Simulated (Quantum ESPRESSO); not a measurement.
# Magnetic state of Sm2O3 from several starts, part 2 of 2

Aim: find out which collinear order of Sm2O3 costs least.

Quantum ESPRESSO 7.5; PBE; plane waves with SSSP 1.3 efficiency PBE potentials, no spin-orbit coupling.

So far, absolute magnetization (μB): step 2 (run 1 (ferro ++)) 10.7.

## 3. Run 2, typed as antiferro +−

The input, pw.py:

```python
from ase import Atoms
from ase.calculators.espresso import Espresso, EspressoProfile

atoms = Atoms(['Sm', 'Sm', 'O', 'O', 'O'],
    cell=[[3.77872254, 0.0, 0.0],
         [-1.88936127, 3.27246971, 0.0],
         [0.0, 0.0, 5.94231147]],
    scaled_positions=[[0.66666667, 0.33333333, 0.75159485],
         [0.33333333, 0.66666667, 0.24840515],
         [0.66666667, 0.33333333, 0.35458589],
         [0.33333333, 0.66666667, 0.64541411],
         [0.0, 0.0, 0.0]],
    pbc=True,
    magmoms=[5.0, -5.0, 0.0, 0.0, 0.0])
input_data = {
    'control': {'calculation': 'scf', 'prefix': 'pwscf', 'outdir': './tmp', 'disk_io': 'nowf', 'tprnfor': True, 'tstress': True},
    'system': {'ecutwfc': 55.0, 'ecutrho': 440.0, 'nbnd': 34, 'occupations': 'smearing', 'smearing': 'fd', 'degauss': 0.00367493, 'nspin': 2},
    'electrons': {'conv_thr': 1e-08, 'electron_maxstep': 150, 'mixing_beta': 0.3},
}
atoms.calc = Espresso(
    profile=EspressoProfile(command='mpirun -n 2 pw.x -nk 2', pseudo_dir='pseudo'),
    pseudopotentials={'O': 'O.pbe-n-kjpaw_psl.0.1.UPF', 'Sm': 'Sm.paw.z_16.atompaw.wentzcovitch.v1.2.upf'},
    input_data=input_data,
    kpts=(6, 6, 6),
    koffset=(0, 0, 0))
atoms.get_potential_energy()
energy = atoms.calc.results['free_energy']
print(f'free energy: {energy:.6f} eV')
print('site moments (muB):', atoms.get_magnetic_moments().round(3))
```

Started as:

```
OMP_NUM_THREADS=1 python3 pw.py > pw.log
```

The log of the run:

```text
[banner, memory and clock lines left out]
free energy: -18154.044961 eV
site moments (muB): [ 4.914e+00 -4.904e+00  5.200e-02 -5.600e-02 -3.000e-03]

--- espresso.pwo ---
Program PWSCF v.7.5 starts

Warning: card &CELL ignored
Warning: card &FCP ignored
Warning: card &RISM ignored

     file Sm.paw.z_16.atompaw.wentzcovitch.v1.2.upf: wavefunction(s)  6S 0P 5D 0D 4F 0F renormalized
     file Sm.paw.z_16.atompaw.wentzcovitch.v1.2.upf: wavefunction(s)  6S 0P 5D 0D 4F 0F renormalized
     file O.pbe-n-kjpaw_psl.0.1.UPF: wavefunction(s)  2P renormalized
     Message from routine setup:
     using ibrav=0 with symmetry is DISCOURAGED, use correct ibrav instead

     bravais-lattice index     =            0
     lattice parameter (alat)  =       7.1408  a.u.
     unit-cell volume          =     495.8755 (a.u.)^3
     number of atoms/cell      =            5
     number of atomic types    =            3
     number of electrons       =        50.00
     number of Kohn-Sham states=           34
     kinetic-energy cutoff     =      55.0000  Ry
     charge density cutoff     =     440.0000  Ry
     scf convergence threshold =      1.0E-08
     mixing beta               =       0.3000
     number of iterations used =            8  plain     mixing
     Exchange-correlation= SLA  PW   PBX  PBC
                           (   1   4   3   4   0   0   0)

     celldm(1)=   7.140751  celldm(2)=   0.000000  celldm(3)=   0.000000
     celldm(4)=   0.000000  celldm(5)=   0.000000  celldm(6)=   0.000000

     crystal axes: (cart. coord. in units of alat)
               a(1) = (   1.000000   0.000000   0.000000 )
               a(2) = (  -0.500000   0.866025   0.000000 )
               a(3) = (   0.000000   0.000000   1.572572 )

     reciprocal axes: (cart. coord. in units 2 pi/alat)
               b(1) = (  1.000000  0.577350 -0.000000 )
               b(2) = (  0.000000  1.154701  0.000000 )
               b(3) = (  0.000000 -0.000000  0.635901 )

     PseudoPot. # 1 for Sm read from file:
     Sm.paw.z_16.atompaw.wentzcovitch.v1.2.upf
     Pseudo is Projector augmented-wave + core cor, Zval = 16.0

     PseudoPot. # 2 for Sm read from file:
     Sm.paw.z_16.atompaw.wentzcovitch.v1.2.upf
     Pseudo is Projector augmented-wave + core cor, Zval = 16.0

     PseudoPot. # 3 for O  read from file:
     O.pbe-n-kjpaw_psl.0.1.UPF
     Pseudo is Projector augmented-wave + core cor, Zval =  6.0

     atomic species   valence    mass     pseudopotential
     Sm               16.00   150.36000     Sm( 1.00)
     Sm1              16.00   150.36000     Sm( 1.00)
     O                 6.00    15.99900     O ( 1.00)

     Starting magnetic structure
     atomic species   magnetization
     Sm              0.312
     Sm1            -0.312
     O               0.000

      6 Sym. Ops. (no inversion) found

   Cartesian axes

     site n.     atom                  positions (alat units)
         1        Sm     tau(   1) = (   0.5000000   0.2886751   1.1819367  )
         2        Sm1    tau(   2) = (  -0.0000000   0.5773503   0.3906349  )
         3        O      tau(   3) = (   0.5000000   0.2886751   0.5576117  )
         4        O      tau(   4) = (  -0.0000000   0.5773503   1.0149599  )
         5        O      tau(   5) = (   0.0000000   0.0000000   0.0000000  )

     number of k points=    34  Fermi-Dirac smearing, width (Ry)=  0.0037
                       cart. coord. in units 2pi/alat
        k(    1) = (   0.0000000   0.0000000   0.0000000), wk =   0.0046296
        k(    2) = (   0.0000000   0.0000000   0.1059835), wk =   0.0092593
        k(    3) = (   0.0000000   0.0000000   0.2119670), wk =   0.0092593
        k(    4) = (   0.0000000   0.0000000  -0.3179506), wk =   0.0046296
        k(    5) = (   0.0000000   0.1924501   0.0000000), wk =   0.0277778
        [... 29 further k-points ...]

     Dense  grid:    77277 G-vectors     FFT dimensions: (  48,  48,  75)

     Smooth grid:    27365 G-vectors     FFT dimensions: (  36,  36,  54)

     Generating pointlists ...
     new r_m :   0.2479 (alat units)  1.7703 (a.u.) for type    1
     new r_m :   0.2479 (alat units)  1.7703 (a.u.) for type    2
     new r_m :   0.2479 (alat units)  1.7703 (a.u.) for type    3

     Initial potential from superposition of free atoms

     starting charge      49.9888, renormalised to      50.0000
     Starting wfcs are   76 randomized atomic wfcs
     Checking if some PAW data can be deallocated...

     Self-consistent Calculation

     iteration #  1     ecut=    55.00 Ry     beta= 0.30
     Davidson diagonalization with overlap
     ethr =  1.00E-02,  avg # of iterations =  1.0

     total energy              =   -1331.68162110 Ry
     estimated scf accuracy    <       5.31681570 Ry

     total magnetization       =     3.25 Bohr mag/cell
     absolute magnetization    =    10.19 Bohr mag/cell

     iteration #  2     ecut=    55.00 Ry     beta= 0.30
     Davidson diagonalization with overlap
     ethr =  1.00E-02,  avg # of iterations =  5.3

     total energy              =   -1332.26168334 Ry
     estimated scf accuracy    <     105.49111896 Ry

     total magnetization       =    -0.00 Bohr mag/cell
     absolute magnetization    =     0.89 Bohr mag/cell

     [... further iterations left out ...]

     iteration # 37     ecut=    55.00 Ry     beta= 0.30
     Davidson diagonalization with overlap
     ethr =  5.32E-10,  avg # of iterations =  2.0

     total energy              =   -1334.29781083 Ry
     estimated scf accuracy    <       0.00000006 Ry

     total magnetization       =     0.01 Bohr mag/cell
     absolute magnetization    =    10.43 Bohr mag/cell

     iteration # 38     ecut=    55.00 Ry     beta= 0.30
     Davidson diagonalization with overlap
     ethr =  1.23E-10,  avg # of iterations =  2.6

     Magnetic moment per site  (integrated on atomic sphere of radius R)
     atom   1 (R=0.248)  charge= 11.5520  magn=  4.9138
     atom   2 (R=0.248)  charge= 11.5488  magn= -4.9044
     atom   3 (R=0.248)  charge=  6.1069  magn=  0.0523
     atom   4 (R=0.248)  charge=  6.1060  magn= -0.0556
     atom   5 (R=0.248)  charge=  5.9338  magn= -0.0030

     End of self-consistent calculation

     [... lines left out ...]
     the Fermi energy is    12.2226 ev

!    total energy              =   -1334.29781085 Ry
     total all-electron energy =     -1660.838488 Ry
     estimated scf accuracy    <          4.1E-09 Ry
     smearing contrib. (-TS)   =      -0.01008176 Ry
     internal energy E=F+TS    =   -1334.28772909 Ry

     The total energy is F=E-TS. E is the sum of the following terms:
     one-electron contribution =     -99.82604554 Ry
     hartree contribution      =      95.24998147 Ry
     xc contribution           =     -59.91912586 Ry
     ewald contribution        =    -343.07442627 Ry
     one-center paw contrib.   =    -926.71811289 Ry

     total magnetization       =     0.01 Bohr mag/cell
     absolute magnetization    =    10.43 Bohr mag/cell

     convergence has been achieved in  38 iterations

     Forces acting on atoms (cartesian axes, Ry/au):

     atom    1 type  1   force =     0.00000000   -0.00000000    0.02020284
     atom    2 type  2   force =     0.00000000    0.00000000   -0.01480627
     atom    3 type  3   force =     0.00000000   -0.00000000   -0.00145698
     atom    4 type  3   force =     0.00000000    0.00000000   -0.00237516
     atom    5 type  3   force =     0.00000000    0.00000000   -0.00156443

     Total force =     0.025251     Total SCF correction =     0.000087

     Computing stress (Cartesian axis) and pressure

          total   stress  (Ry/bohr**3)                   (kbar)     P=       27.55
   0.00019246   0.00000000   0.00000000           28.31        0.00        0.00
   0.00000000   0.00019246   0.00000000            0.00       28.31        0.00
   0.00000000   0.00000000   0.00017686            0.00        0.00       26.02
```

Elapsed: 5.1 min, on 2 MPI ranks of Intel Xeon Platinum 8559C (Emerald Rapids), shared host; peak memory 1.1 GiB; 10 min of CPU time.

Spin moment in the atom's sphere by atom:

```
atom  spin moment in the atom's sphere (μB)
 Sm1                                   4.91
 Sm2                                  -4.90
  O3                                   0.05
  O4                                  -0.06
  O5                                   0.00
```

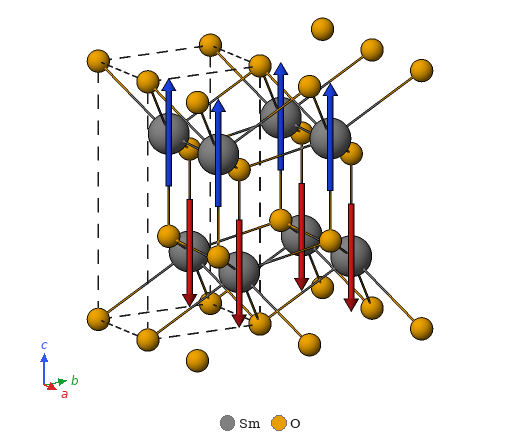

Spin moment in the atom's sphere as arrows, the longest 4.91 μB. Up and down stand for the sign. Arrows give size and sign along the axis of quantisation, drawn up and down the page. The two directions have two colours. Bonds to atoms that aren't drawn are left out. 2×2×1 cells are drawn. Some periodic images of atoms are drawn too.

Read from the output:

- smearing term TS: 0.1372 eV
- pressure: 2.755 GPa
- magnetization: 0.006 μB
- absolute magnetization: 10.43 μB
- final state: antiferromagnetic

## 4. Run 3, typed as no spin polarisation

pw.py, as its differences from that of step 3:

```diff
@@ -12,7 +12,6 @@
          [0.0, 0.0, 0.0]],
-    pbc=True,
-    magmoms=[5.0, -5.0, 0.0, 0.0, 0.0])
+    pbc=True)
 input_data = {
     'control': {'calculation': 'scf', 'prefix': 'pwscf', 'outdir': './tmp', 'disk_io': 'nowf', 'tprnfor': True, 'tstress': True},
-    'system': {'ecutwfc': 55.0, 'ecutrho': 440.0, 'nbnd': 34, 'occupations': 'smearing', 'smearing': 'fd', 'degauss': 0.00367493, 'nspin': 2},
+    'system': {'ecutwfc': 55.0, 'ecutrho': 440.0, 'nbnd': 34, 'occupations': 'smearing', 'smearing': 'fd', 'degauss': 0.00367493},
     'electrons': {'conv_thr': 1e-08, 'electron_maxstep': 150, 'mixing_beta': 0.3},
@@ -28,2 +27 @@
 print(f'free energy: {energy:.6f} eV')
-print('site moments (muB):', atoms.get_magnetic_moments().round(3))
```

Started as:

```
OMP_NUM_THREADS=1 python3 pw.py > pw.log
```

The log of the run:

```text
     [... lines left out ...]
free energy: -18145.747575 eV
--- espresso.pwo ---
Program PWSCF v.7.5 starts
     [... lines left out ...]
     number of atoms/cell      =            5
     [... lines left out ...]
     number of electrons       =        50.00
     number of Kohn-Sham states=           34
     kinetic-energy cutoff     =      55.0000  Ry
     charge density cutoff     =     440.0000  Ry
     scf convergence threshold =      1.0E-08
     [... lines left out ...]
     12 Sym. Ops., with inversion, found
     [... lines left out ...]
     number of k points=    34  Fermi-Dirac smearing, width (Ry)=  0.0037
     [... lines left out ...]
     iteration # 26     ecut=    55.00 Ry     beta= 0.30
     [... lines left out ...]
     the Fermi energy is    13.0300 ev
!    total energy              =   -1333.68796420 Ry
     [... lines left out ...]
     estimated scf accuracy    <          5.7E-09 Ry
     smearing contrib. (-TS)   =      -0.03103763 Ry
     [... lines left out ...]
     convergence has been achieved in  26 iterations
     [... lines left out ...]
     Total force =     0.009270     Total SCF correction =     0.000241
     [... lines left out ...]
          total   stress  (Ry/bohr**3)                   (kbar)     P=      -35.12
     [... lines left out ...]
```

It took 1.8 min on 2 MPI ranks; peak memory 1 GiB; 3.6 min of CPU time.

Read from the output:

- smearing term TS: 0.4223 eV
- pressure: -3.512 GPa
- final state: non-magnetic (no spin polarisation)

## 5. A faulty input

One input was spoiled on purpose, to see how the program answers.

The input, pw.in:

```
&CONTROL
  calculation = 'scf'
  prefix = 'pwscf'
  outdir = './tmp'
  pseudo_dir = './pseudo'
  disk_io = 'nowf'
  tprnfor = .true.
  tstress = .true.
/
&SYSTEM
  ibrav = 0
  nat = 5
  ntyp = 2
  ecutwfc = 55
  ecutrho = 440
  nbnd = 39
  occupations = 'smearing'
  smearing = 'fd'
  degauss = 0.00367493
  nspin = 2
  starting_magnetization(1) = 0.3125
  starting_magnetization(2) = 0
/
&ELECTRONS
  conv_thr = 1d-08
  electron_maxstep = 60
  mixing_beta = 0.003
  mixing_ndim = 1
/
ATOMIC_SPECIES
Sm    150.3600 Sm.paw.z_16.atompaw.wentzcovitch.v1.2.upf
O      15.9990 O.pbe-n-kjpaw_psl.0.1.UPF
CELL_PARAMETERS angstrom
   3.7787225356    0.0000000000    0.0000000000
  -1.8893612678    3.2724697097    0.0000000000
   0.0000000000    0.0000000000    5.9423114700
ATOMIC_POSITIONS crystal
Sm      0.6666666700    0.3333333300    0.7515948500
Sm      0.3333333300    0.6666666700    0.2484051500
O       0.6666666700    0.3333333300    0.3545858900
O       0.3333333300    0.6666666700    0.6454141100
O       0.0000000000    0.0000000000    0.0000000000
K_POINTS automatic
6 6 6 0 0 0
```

Started as:

```
OMP_NUM_THREADS=1 mpirun -n 2 pw.x -nk 2 -in pw.in > pw.out
```

The log of the run:

```text
     [... lines left out ...]
Program PWSCF v.7.5 starts
     [... lines left out ...]
     number of atoms/cell      =            5
     [... lines left out ...]
     number of electrons       =        50.00
     number of Kohn-Sham states=           39
     kinetic-energy cutoff     =      55.0000  Ry
     charge density cutoff     =     440.0000  Ry
     scf convergence threshold =      1.0E-08
     [... lines left out ...]
     12 Sym. Ops., with inversion, found
     [... lines left out ...]
     number of k points=    34  Fermi-Dirac smearing, width (Ry)=  0.0037
     [... lines left out ...]
     iteration # 37     ecut=    55.00 Ry     beta= 0.00
     [... lines left out ...]
[key lines of the parts left out:]
total energy              =   -1334.30679833 Ry
total magnetization       =    10.00 Bohr mag/cell
```

The job ended after 4 min (2 MPI ranks; peak memory 1 GiB).

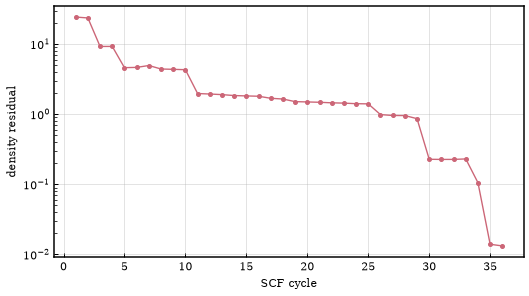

Residual by cycle in this run.

The run was cut off at its time limit.

After 36 cycles the residual stands at 0.013.

The fault put into the input: mixing far too weak.

## 6. Energies of the orders

An order is kept where moments of 0.15 μB or more survive with the typed signs; meshes match where a doubled cell samples the same k points as the first cell.

Orders:

```
               start        final state  typed order kept  energy over the lowest (meV a seeded atom)  largest site moment (μB)  net moment (μB a cell of the first run)  mesh matched  CPU time (s)
            ferro ++      ferromagnetic               yes                                           0                     4.925                                       10           yes         626.5
        antiferro +-  antiferromagnetic               yes                                       80.77                     4.914                                 0.006017           yes         605.2
no spin polarisation       non-magnetic                 -                                        4229                         0                                        0           yes           216
```

## 7. Outcome

| Property | Result |
| --- | --- |
| lowest state found | ferromagnetic (from ferro ++) |
| largest site moment | 4.93 μB |
| next state with moments | antiferromagnetic, 80.8 meV a seeded atom higher |
| state without moments | 4229 meV a seeded atom higher |

Forming the moments gains more than four times the spread of the orders, as local moments do. The smearing terms TS of the orders run from 45 to 69 meV a seeded atom, so the differences would change at a smaller width: an order with a larger TS is lowered more by the smearing. This is the lowest of 3 collinear or spinless starts, no proof of the ground state. Open 4f shells have many stationary orbital fillings, so the state need not be the lowest, and spin-only moments miss the orbital part. Without a U the 4f states are treated as itinerant, which they seldom are.

[Logs and program files are shortened in this print: banners, set-up blocks, solver, clock and traceback lines can be left out without a mark of their own.]

[Logs are printed without paths, hosts, clocks, repeated set-up lines and the standing remarks that a program may print on its own settings, such as how far it seeks lower states.]

[Hosts, paths, dates, database ids (printed as entryN), source tags and the programs' standing remarks are cut or masked in the printed files.]

[Where a cell is said to come from a database of computed structures, the database is the Materials Project.]
